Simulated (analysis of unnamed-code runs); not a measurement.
# A hopping polaron: hole on O in V₂O₅

In V₂O₅ (Pmmn) one electron was removed, and the hole traps itself on an O atom with the lattice distorted round it. The picture follows the energy (PBEsol+U, 84 atoms) while all atoms move in a straight line from the structure with the hole on one atom to that with it on another, 3.1 Å away, keeping the lowest state found at each point.

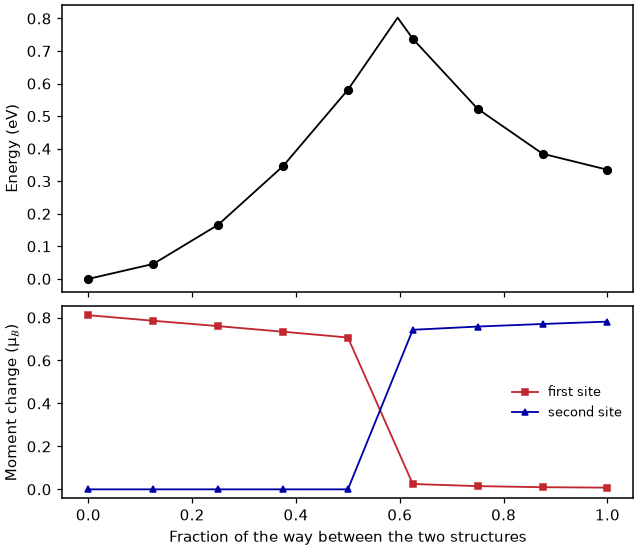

The energy rises to about 0.80 eV, where the state with the hole on the first atom crosses that with it on the second, 0.60 of the way along and the end lies 0.34 eV above the start. At the start the hole sits on the first O atom, whose moment differs from that in the host by 0.81 μB; at the end it sits on the second. The straight line between the structures isn't the lowest path, and only a few of its points were run, so this is a rough figure for the barrier. Both the trapping and the barrier depend on the U that was chosen.

Unless a measurement is named, the values are calculated.

Wall times in the study that this comes from, which may hold more runs than are used here (V2O5, 84 atoms, k-mesh 1×1×1, cutoff 420 eV), all on 8 threads of Arm Neoverse V2, shared host:

| run | level | charge | runs | wall time |
| --- | --- | --- | --- | --- |
| relaxation of atoms | PBEsol+U | 0 | 1 | 62 s |
| relaxation of atoms | PBEsol+U, spin-polarised | +1 | 2 | 3.5 to 4.1 min each |
| SCF, from a saved state | PBEsol+U, spin-polarised | +1 | 10 | 28 s to 4 min each |
| SCF | PBEsol+U, spin-polarised | +1 | 1 | 34 s |

Each time is that of one step. Some steps read the files of earlier runs, which need not all be listed here.
